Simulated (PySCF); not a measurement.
# CF3C(O)CH3: NMR shifts, electronic excitations and K edges in gas and solvents

Aim: compute the NMR shifts, electronic excitations and K edges of CF3C(O)CH3 (`CC(=O)C(F)(F)F`), and see what a dielectric continuum does where one was used.

Computed with PySCF 2.14.0, with density-fitted response routines of our own, on a single molecule, in the gas phase or a continuum. Atoms are numbered from 0 throughout.

**The experiment to reproduce.**

G. Saielli, R. Bini, A. Bagno, Computational 19F NMR. 2. Organic compounds, RSC Adv. 2014, ESI (exp. from Berger-Braun-Kalinowski 1994 and Everett 1995) reports: 19F shift of F4, F5, F6 against CFCl3 (phase not stated) -80.5 ppm.

The results are compared with them further down.

### Step 1. The starting structure

10 atoms, charge 0, multiplicity 1; geometry from: GFN2-xTB.

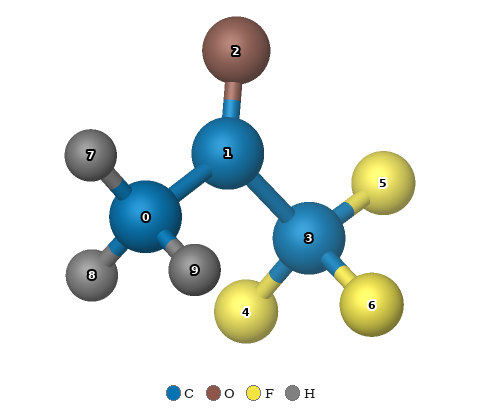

The starting geometry (carbon blue, oxygen brown, fluorine yellow, hydrogen grey), atoms numbered; sticks join atoms by distance.

### Step 2. Geometry optimisation at PBE0-D3(BJ)/def2-SVP

The job: settings as JSON, then the geometry in Å.

```
{"job": {"xc": "PBE0", "basis": "def2-SVP", "d3": "d3bj", "grid": 1, "kind": "geom"}, "charge": 0, "multiplicity": 1}
C      1.230749     0.206968    -0.379095
C      0.169568     0.204394     0.665910
O      0.278176     0.510944     1.814398
C     -1.210665    -0.267733     0.102415
F     -1.121963    -1.510361    -0.400892
F     -2.170824    -0.272662     1.020191
F     -1.613471     0.525895    -0.904189
H      2.173321     0.542061     0.044093
H      1.340278    -0.797136    -0.787924
H      0.933712     0.862285    -1.197435
```

The program printed:

```text
step   0  E = -490.01456290  max force = 0.015202
step   1  E = -490.01445161  max force = 0.008635
step   2  E = -490.01556296  max force = 0.005812
step   3  E = -490.01575467  max force = 0.001401
step   4  E = -490.01576775  max force = 0.000689
step   5  E = -490.01576641  max force = 0.001185
step   6  E = -490.01577404  max force = 0.001099
step   7  E = -490.01577914  max force = 0.000846
step   8  E = -490.01578109  max force = 0.000612
step   9  E = -490.01578239  max force = 0.000331
optimisation converged
```

Run time: 41 s. Hardware: 1 thread, shared host.

Along the way: (the energy doesn't fall at every step)

```
step  energy from step 0 (eV)  largest force component (eV/Å)
   0                   0.0000                          0.7817
   1                   0.0030                          0.4440
   2                  -0.0272                          0.2989
   3                  -0.0324                          0.0720
   4                  -0.0328                          0.0354
   5                  -0.0327                          0.0609
   6                  -0.0330                          0.0565
   7                  -0.0331                          0.0435
   8                  -0.0331                          0.0315
   9                  -0.0332                          0.0170
```

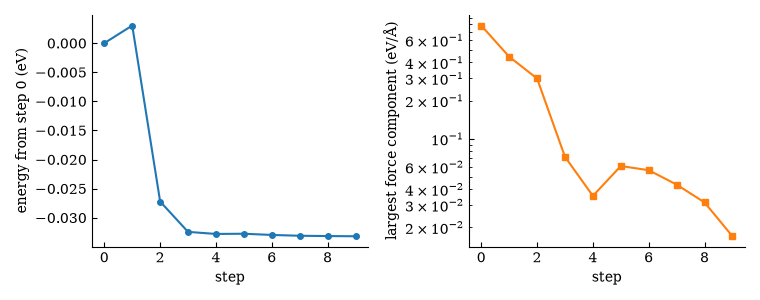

Energy and force, step by step.

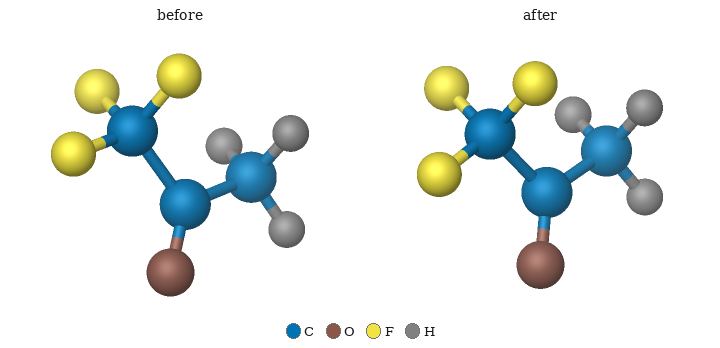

The geometry before (left) and after (right).

Close pairs (by a distance rule), those that changed most:

```
 bond  before (Å)  after (Å)  change (Å)
C1–C3       1.564      1.546      -0.017
C0–H8       1.090      1.101      +0.011
C0–H9       1.090      1.101      +0.011
C3–F5       1.328      1.317      -0.011
C0–H7       1.086      1.096      +0.010
C0–C1       1.489      1.497      +0.007
C3–F6       1.344      1.337      -0.007
C3–F4       1.344      1.338      -0.006
```

The final coordinates are the input of the step that follows.

```
                         at the end point                value
  point group (found at 0.08 Å tolerance)                   Cs
rotational constants (GHz, main isotopes)  3.679, 2.478, 2.025
                        dipole moment (D)                 2.49
```

### Step 3. Nuclear shieldings: PBE0/pcSseg-1 in chloroform

The job: settings as JSON, then the geometry in Å.

```
{"job": {"kind": "nmr", "xc": "PBE0", "basis": "pcSseg-1", "solvent": "chloroform", "pop": true}, "charge": 0, "multiplicity": 1}
C      1.167310     0.055555    -0.603647
C      0.279667     0.161102     0.596692
O      0.636436     0.433779     1.708033
C     -1.217899    -0.114975     0.327795
F     -1.369325    -1.346985    -0.170629
F     -1.941256    -0.008208     1.423545
F     -1.680920     0.750972    -0.579153
H      2.199048     0.292559    -0.319315
H      1.110886    -0.962044    -1.020242
H      0.818255     0.743005    -1.389359
```

Level: GIAO PBE0/pcSseg-1 NMR shielding, non-relativistic, IEF-PCM chloroform.

The program printed:

```text
coarse grid: 9464 points
cycle   1  E = -490.0469200639  dE =  1.206e+00  |g| = 1.131e+00  |ddm| = 2.770e+00
cycle   2  E = -489.4838227742  dE =  5.631e-01  |g| = 2.131e+00  |ddm| = 2.089e+00
cycle   3  E = -490.2657667306  dE = -7.819e-01  |g| = 2.222e-01  |ddm| = 1.574e+00
cycle   4  E = -490.2731697779  dE = -7.403e-03  |g| = 1.068e-01  |ddm| = 1.935e-01
cycle   5  E = -490.2750477571  dE = -1.878e-03  |g| = 1.393e-02  |ddm| = 7.209e-02
cycle   6  E = -490.2750856108  dE = -3.785e-05  |g| = 4.707e-03  |ddm| = 1.125e-02
cycle   7  E = -490.2750897348  dE = -4.124e-06  |g| = 1.013e-03  |ddm| = 3.907e-03
final grid: 95760 points
cycle   8  E = -490.3458925576  dE = -2.370e-05  |g| = 1.168e-02  |ddm| = 1.893e-02
cycle   9  E = -490.3458292810  dE =  6.328e-05  |g| = 2.210e-02  |ddm| = 2.061e-02
cycle  10  E = -490.3459173247  dE = -8.804e-05  |g| = 1.510e-03  |ddm| = 1.414e-02
cycle  11  E = -490.3459177566  dE = -4.318e-07  |g| = 1.655e-04  |ddm| = 9.896e-04
cycle  12  E = -490.3459177587  dE = -2.174e-09  |g| = 1.028e-04  |ddm| = 1.296e-04
cycle  13  E = -490.3459177605  dE = -1.729e-09  |g| = 1.332e-05  |ddm| = 6.071e-05
cycle  14  E = -490.3459177605  dE = -3.354e-11  |g| = 3.694e-06  |ddm| = 1.202e-05
converged SCF energy = -490.3459177605

GIAO shielding tensors (ppm)
atom      isotropic    diamagn.    paramagn.     s11        s22        s33       span
  0 C      158.499     252.352     -93.853    136.739    148.125    190.634     53.895
  1 C      -14.945     250.394    -265.339   -119.185    -13.405     87.755    206.940
  2 O     -321.596     398.638    -720.235   -901.586   -421.254    358.051   1259.637
  3 C       64.033     245.174    -181.141     48.328     57.958     85.814     37.486
  4 F      265.788     474.168    -208.380    182.371    265.053    349.940    167.569
  5 F      286.345     469.928    -183.583    211.737    301.752    345.547    133.810
  6 F      265.953     474.117    -208.164    182.568    265.599    349.693    167.125
  7 H       29.031      28.376       0.656     25.517     27.139     34.438      8.920
  8 H       28.494      28.784      -0.290     24.571     28.534     32.376      7.805
  9 H       28.481      28.855      -0.374     24.540     28.682     32.222      7.681
```

It took 11 s on 1 thread, shared host.

Shifts follow as δ = σ(reference) − σ, with reference shieldings (ppm) from runs at the same level and on the same kind of geometry: 1H TMS 31.25, 13C TMS 185.2, 19F CFCl3 179.6, 17O H2O 341.0. The references are single molecules in the same continuum, so shifts against H2O, NH3, PH3, H3PO4 or CFCl3 are not on the usual liquid scales and can be off by tens of ppm. Atoms listed in one row are averaged.

```
     atoms                                  environment  σ (ppm)  δ (ppm)  measured
        C1                       ketone carbonyl carbon    -14.9    200.1         –
        C3                                   CF3 carbon     64.0    121.1         –
        C0                methyl carbon α to a carbonyl    158.5     26.7         –
H7, H8, H9  hydrogen on a methyl carbon α to a carbonyl    28.67     2.58         –
        O2                                ketone oxygen   -321.6    662.6         –
F4, F5, F6                      fluorine of a CF3 group    272.7    -93.1     -80.5
```

Sources of the measured values: G. Saielli, R. Bini, A. Bagno, Computational 19F NMR. 2. Organic compounds, RSC Adv. 2014, ESI (exp. from Berger-Braun-Kalinowski 1994 and Everett 1995), against CFCl3.

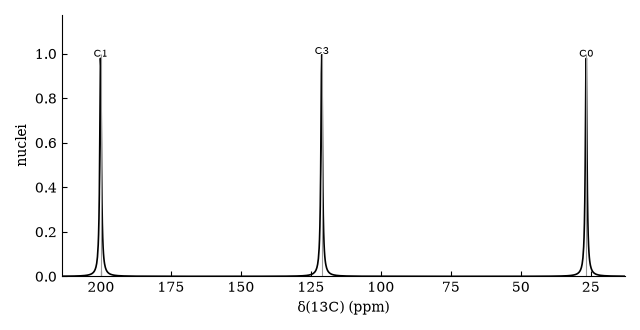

13C lines at the computed shifts, without couplings. Lines are broadened to a width of 0.69 ppm (Lorentzian).

The run also stored atomic charges by several schemes (e):

```
     atoms  Mulliken    IAO  Hirshfeld  ESP fit
        C0     -0.28  -0.48      -0.12    -0.47
        C1      0.11   0.36       0.15     0.54
        O2     -0.34  -0.38      -0.23    -0.47
        C3      0.80   0.77       0.25     0.53
F4, F5, F6     -0.26  -0.27      -0.09    -0.20
```

ESP fit charges:

```
atom  value (e)
  C0      -0.47
  C1       0.54
  O2      -0.47
  C3       0.53
  F4      -0.20
  F5      -0.19
  F6      -0.20
  H7       0.17
  H8       0.15
  H9       0.15
```

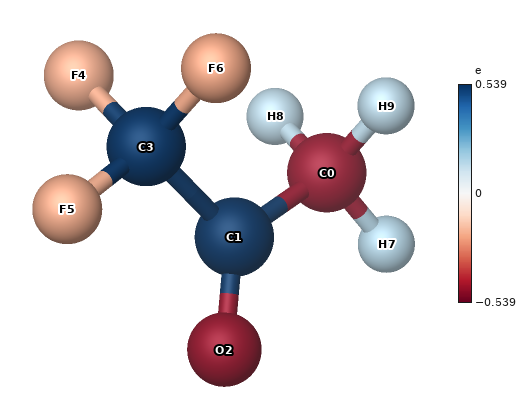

ESP fit charges, as colours on the atoms.

Mayer bond orders: C0–C1 1.00, C1–O2 2.04, C1–C3 0.88, C3–F4 0.99, C3–F5 1.04, C3–F6 0.99.

### Step 4. Shielding tensors: PBE0/pcSseg-1 in cyclohexane

Settings changed since step 3:

```diff
@@ -1,2 +1,2 @@
-{"job": {"kind": "nmr", "xc": "PBE0", "basis": "pcSseg-1", "solvent": "chloroform", "pop": true}, "charge": 0, "multiplicity": 1}
+{"job": {"kind": "nmr", "xc": "PBE0", "basis": "pcSseg-1", "solvent": "cyclohexane", "pop": false}, "charge": 0, "multiplicity": 1}
 C      1.167310     0.055555    -0.603647
```

Level: GIAO PBE0/pcSseg-1 NMR shielding, non-relativistic, IEF-PCM cyclohexane.

The program printed:

```text
coarse grid: 9464 points
cycle   1  E = -490.0402856821  dE =  1.213e+00  |g| = 1.139e+00  |ddm| = 2.770e+00
cycle   2  E = -489.4296459222  dE =  6.106e-01  |g| = 2.193e+00  |ddm| = 2.219e+00
cycle   3  E = -490.2621882808  dE = -8.325e-01  |g| = 2.380e-01  |ddm| = 1.702e+00
cycle   4  E = -490.2706750483  dE = -8.487e-03  |g| = 1.135e-01  |ddm| = 2.113e-01
cycle   5  E = -490.2727965209  dE = -2.121e-03  |g| = 1.469e-02  |ddm| = 7.854e-02
cycle   6  E = -490.2728389619  dE = -4.244e-05  |g| = 5.029e-03  |ddm| = 1.178e-02
cycle   7  E = -490.2728437124  dE = -4.751e-06  |g| = 1.122e-03  |ddm| = 4.334e-03
final grid: 95760 points
cycle   8  E = -490.3436495950  dE = -2.260e-05  |g| = 1.198e-02  |ddm| = 1.899e-02
cycle   9  E = -490.3435787527  dE =  7.084e-05  |g| = 2.313e-02  |ddm| = 2.174e-02
cycle  10  E = -490.3436755832  dE = -9.683e-05  |g| = 1.607e-03  |ddm| = 1.520e-02
cycle  11  E = -490.3436760712  dE = -4.880e-07  |g| = 1.714e-04  |ddm| = 1.069e-03
cycle  12  E = -490.3436760735  dE = -2.235e-09  |g| = 1.075e-04  |ddm| = 1.338e-04
cycle  13  E = -490.3436760754  dE = -1.903e-09  |g| = 1.459e-05  |ddm| = 6.464e-05
cycle  14  E = -490.3436760754  dE = -4.252e-11  |g| = 4.033e-06  |ddm| = 1.402e-05
converged SCF energy = -490.3436760754

GIAO shielding tensors (ppm)
atom      isotropic    diamagn.    paramagn.     s11        s22        s33       span
  0 C      158.926     252.401     -93.476    138.235    148.094    190.447     52.212
  1 C      -13.327     250.354    -263.681   -117.391    -10.462     87.872    205.264
  2 O     -336.635     398.113    -734.748   -932.254   -435.361    357.709   1289.964
  3 C       64.086     245.173    -181.086     48.229     57.900     86.130     37.901
  4 F      265.874     474.149    -208.274    182.485    265.184    349.955    167.470
  5 F      284.921     469.777    -184.856    210.348    300.013    344.402    134.054
  6 F      266.053     474.097    -208.044    182.698    265.728    349.733    167.035
  7 H       29.091      28.464       0.627     25.607     27.195     34.472      8.865
  8 H       28.597      28.923      -0.326     24.689     28.675     32.428      7.739
  9 H       28.583      28.992      -0.408     24.656     28.820     32.274      7.618
```

Wall time 9.2 s (1 thread, shared host).

This run: δ C1 198.1, C3 120.7, C0 25.9, O2 674.9, H7 2.50 ppm (means over like atoms).

### Step 5. Nuclear shieldings: PBE0/pcSseg-1 in dimethylsulfoxide

Settings changed since step 4:

```diff
@@ -1,2 +1,2 @@
-{"job": {"kind": "nmr", "xc": "PBE0", "basis": "pcSseg-1", "solvent": "cyclohexane", "pop": false}, "charge": 0, "multiplicity": 1}
+{"job": {"kind": "nmr", "xc": "PBE0", "basis": "pcSseg-1", "solvent": "dimethylsulfoxide", "pop": false}, "charge": 0, "multiplicity": 1}
 C      1.167310     0.055555    -0.603647
```

With the program's defaults for keys left out, this is: GIAO PBE0/pcSseg-1 NMR shielding, non-relativistic, IEF-PCM dimethylsulfoxide.

The program printed:

```text
coarse grid: 9464 points
cycle   1  E = -490.0524861211  dE =  1.201e+00  |g| = 1.125e+00  |ddm| = 2.770e+00
cycle   2  E = -489.5258927169  dE =  5.266e-01  |g| = 2.081e+00  |ddm| = 1.991e+00
cycle   3  E = -490.2686859805  dE = -7.428e-01  |g| = 2.102e-01  |ddm| = 1.481e+00
cycle   4  E = -490.2753216305  dE = -6.636e-03  |g| = 1.016e-01  |ddm| = 1.803e-01
cycle   5  E = -490.2770201493  dE = -1.699e-03  |g| = 1.337e-02  |ddm| = 6.741e-02
cycle   6  E = -490.2770547240  dE = -3.457e-05  |g| = 4.435e-03  |ddm| = 1.086e-02
cycle   7  E = -490.2770583633  dE = -3.639e-06  |g| = 9.244e-04  |ddm| = 3.583e-03
final grid: 95760 points
cycle   8  E = -490.3478587835  dE = -2.458e-05  |g| = 1.144e-02  |ddm| = 1.889e-02
cycle   9  E = -490.3478012421  dE =  5.754e-05  |g| = 2.128e-02  |ddm| = 1.972e-02
cycle  10  E = -490.3478825730  dE = -8.133e-05  |g| = 1.440e-03  |ddm| = 1.333e-02
cycle  11  E = -490.3478829676  dE = -3.946e-07  |g| = 1.639e-04  |ddm| = 9.386e-04
cycle  12  E = -490.3478829699  dE = -2.298e-09  |g| = 9.939e-05  |ddm| = 1.294e-04
cycle  13  E = -490.3478829715  dE = -1.602e-09  |g| = 1.278e-05  |ddm| = 5.804e-05
cycle  14  E = -490.3478829715  dE = -3.092e-11  |g| = 3.513e-06  |ddm| = 1.112e-05
converged SCF energy = -490.3478829715

GIAO shielding tensors (ppm)
atom      isotropic    diamagn.    paramagn.     s11        s22        s33       span
  0 C      158.111     252.308     -94.196    135.455    148.101    190.777     55.322
  1 C      -16.353     250.423    -266.776   -120.854    -15.867     87.661    208.515
  2 O     -308.165     399.104    -707.270   -874.056   -408.743    358.303   1232.360
  3 C       63.978     245.164    -181.185     48.397     58.031     85.508     37.111
  4 F      265.635     474.179    -208.544    182.193    264.838    349.874    167.681
  5 F      287.632     470.066    -182.433    213.008    303.293    346.596    133.588
  6 F      265.783     474.128    -208.345    182.369    265.379    349.601    167.232
  7 H       28.997      28.318       0.679     25.464     27.112     34.417      8.953
  8 H       28.400      28.661      -0.261     24.464     28.410     32.326      7.862
  9 H       28.387      28.733      -0.347     24.433     28.558     32.170      7.737
```

Run time: 8.9 s. Hardware: 1 thread, shared host.

This run: δ C1 201.8, C3 121.5, C0 27.4, O2 651.2, H7 2.64 ppm (means over like atoms).

### Step 6. Shielding tensors: WP04/pcSseg-1 in chloroform

Settings changed since step 5:

```diff
@@ -1,2 +1,2 @@
-{"job": {"kind": "nmr", "xc": "PBE0", "basis": "pcSseg-1", "solvent": "dimethylsulfoxide", "pop": false}, "charge": 0, "multiplicity": 1}
+{"job": {"kind": "nmr", "xc": "WP04", "basis": "pcSseg-1", "solvent": "chloroform", "pop": false}, "charge": 0, "multiplicity": 1}
 C      1.167310     0.055555    -0.603647
```

Level: GIAO WP04/pcSseg-1 NMR shielding, non-relativistic, IEF-PCM chloroform.

The program printed:

```text
coarse grid: 9464 points
cycle   1  E = -499.5556717385  dE =  1.241e+00  |g| = 1.631e+00  |ddm| = 2.830e+00
cycle   2  E = -497.9974687678  dE =  1.558e+00  |g| = 3.366e+00  |ddm| = 3.137e+00
cycle   3  E = -499.9360420697  dE = -1.939e+00  |g| = 4.597e-01  |ddm| = 2.650e+00
cycle   4  E = -499.9656779551  dE = -2.964e-02  |g| = 2.602e-01  |ddm| = 4.240e-01
cycle   5  E = -499.9767324684  dE = -1.105e-02  |g| = 5.152e-02  |ddm| = 1.664e-01
cycle   6  E = -499.9772473264  dE = -5.149e-04  |g| = 1.019e-02  |ddm| = 3.869e-02
cycle   7  E = -499.9772648636  dE = -1.754e-05  |g| = 3.372e-03  |ddm| = 7.064e-03
cycle   8  E = -499.9772671580  dE = -2.294e-06  |g| = 7.195e-04  |ddm| = 2.326e-03
final grid: 95760 points
cycle   9  E = -500.0749048802  dE = -4.922e-05  |g| = 9.745e-03  |ddm| = 2.264e-02
cycle  10  E = -500.0748535658  dE =  5.131e-05  |g| = 1.951e-02  |ddm| = 1.555e-02
cycle  11  E = -500.0749204529  dE = -6.689e-05  |g| = 2.750e-03  |ddm| = 1.158e-02
cycle  12  E = -500.0749218009  dE = -1.348e-06  |g| = 2.162e-04  |ddm| = 1.719e-03
cycle  13  E = -500.0749218034  dE = -2.550e-09  |g| = 1.585e-04  |ddm| = 1.869e-04
cycle  14  E = -500.0749218083  dE = -4.904e-09  |g| = 1.683e-05  |ddm| = 1.043e-04
cycle  15  E = -500.0749218084  dE = -5.264e-11  |g| = 5.854e-06  |ddm| = 1.399e-05
converged SCF energy = -500.0749218084

GIAO shielding tensors (ppm)
atom      isotropic    diamagn.    paramagn.     s11        s22        s33       span
  0 C      145.143     252.671    -107.528    124.139    135.405    175.886     51.746
  1 C      -26.703     252.327    -279.030   -136.388    -16.621     72.900    209.287
  2 O     -301.977     400.895    -702.872   -834.643   -415.822    344.534   1179.177
  3 C       47.708     246.613    -198.905     32.811     40.850     69.462     36.651
  4 F      262.308     476.924    -214.616    174.696    255.941    356.288    181.591
  5 F      280.505     472.593    -192.088    201.522    288.086    351.908    150.386
  6 F      262.471     476.875    -214.404    174.962    256.508    355.943    180.981
  7 H       29.238      28.453       0.785     25.920     27.641     34.154      8.235
  8 H       28.787      29.369      -0.581     25.173     28.888     32.301      7.127
  9 H       28.778      29.453      -0.675     25.142     29.031     32.161      7.019
```

It took 9.5 s on 1 thread, shared host.

This run: δ C1 199.8, C3 125.4, C0 28.0, O2 626.9, H7 2.61 ppm (means over like atoms).

### Step 7. Nuclear shieldings: wB97X-D/pcSseg-1 in chloroform

Settings changed since step 6:

```diff
@@ -1,2 +1,2 @@
-{"job": {"kind": "nmr", "xc": "WP04", "basis": "pcSseg-1", "solvent": "chloroform", "pop": false}, "charge": 0, "multiplicity": 1}
+{"job": {"kind": "nmr", "xc": "wB97X-D", "basis": "pcSseg-1", "solvent": "chloroform", "pop": false}, "charge": 0, "multiplicity": 1}
 C      1.167310     0.055555    -0.603647
```

With the program's defaults for keys left out, this is: GIAO wB97X-D/pcSseg-1 NMR shielding, non-relativistic, IEF-PCM chloroform.

The program printed:

```text
coarse grid: 9464 points
cycle   1  E = -490.3406865114  dE =  1.331e+00  |g| = 1.242e+00  |ddm| = 2.728e+00
cycle   2  E = -490.0963170722  dE =  2.444e-01  |g| = 1.796e+00  |ddm| = 1.715e+00
cycle   3  E = -490.6208153030  dE = -5.245e-01  |g| = 1.323e-01  |ddm| = 1.077e+00
cycle   4  E = -490.6231750710  dE = -2.360e-03  |g| = 7.909e-02  |ddm| = 1.065e-01
cycle   5  E = -490.6241655873  dE = -9.905e-04  |g| = 1.078e-02  |ddm| = 5.334e-02
cycle   6  E = -490.6241926598  dE = -2.707e-05  |g| = 3.944e-03  |ddm| = 1.255e-02
cycle   7  E = -490.6241969835  dE = -4.324e-06  |g| = 1.008e-03  |ddm| = 6.548e-03
final grid: 95760 points
cycle   8  E = -490.6955956898  dE = -1.306e-04  |g| = 7.913e-03  |ddm| = 3.440e-02
cycle   9  E = -490.6955981509  dE = -2.461e-06  |g| = 7.347e-03  |ddm| = 8.870e-03
cycle  10  E = -490.6956049449  dE = -6.794e-06  |g| = 6.749e-04  |ddm| = 3.247e-03
cycle  11  E = -490.6956050323  dE = -8.735e-08  |g| = 3.000e-04  |ddm| = 9.202e-04
cycle  12  E = -490.6956050527  dE = -2.041e-08  |g| = 6.707e-05  |ddm| = 3.265e-04
cycle  13  E = -490.6956050536  dE = -9.461e-10  |g| = 3.471e-05  |ddm| = 1.145e-04
cycle  14  E = -490.6956050539  dE = -2.877e-10  |g| = 1.232e-05  |ddm| = 3.562e-05
converged SCF energy = -490.6956050539

GIAO shielding tensors (ppm)
atom      isotropic    diamagn.    paramagn.     s11        s22        s33       span
  0 C      158.139     252.158     -94.018    136.781    147.447    190.190     53.409
  1 C      -15.855     250.694    -266.548   -121.190    -14.184     87.810    209.000
  2 O     -318.009     399.397    -717.405   -893.628   -420.527    360.128   1253.756
  3 C       64.040     245.355    -181.315     48.935     57.838     85.347     36.413
  4 F      269.089     474.502    -205.413    184.730    269.064    353.475    168.745
  5 F      288.764     470.269    -181.505    213.176    304.504    348.612    135.437
  6 F      269.245     474.452    -205.206    184.937    269.571    353.227    168.291
  7 H       29.103      28.428       0.675     25.502     27.260     34.547      9.045
  8 H       28.620      28.925      -0.305     24.719     28.653     32.488      7.770
  9 H       28.607      28.997      -0.390     24.687     28.800     32.335      7.648
```

It took 12 s on 1 thread, shared host.

In short: δ C1 201.1, C3 121.2, C0 27.1, O2 657.6, H7 2.58 ppm (means over like atoms).

(Part 1 of 2 ends here.)
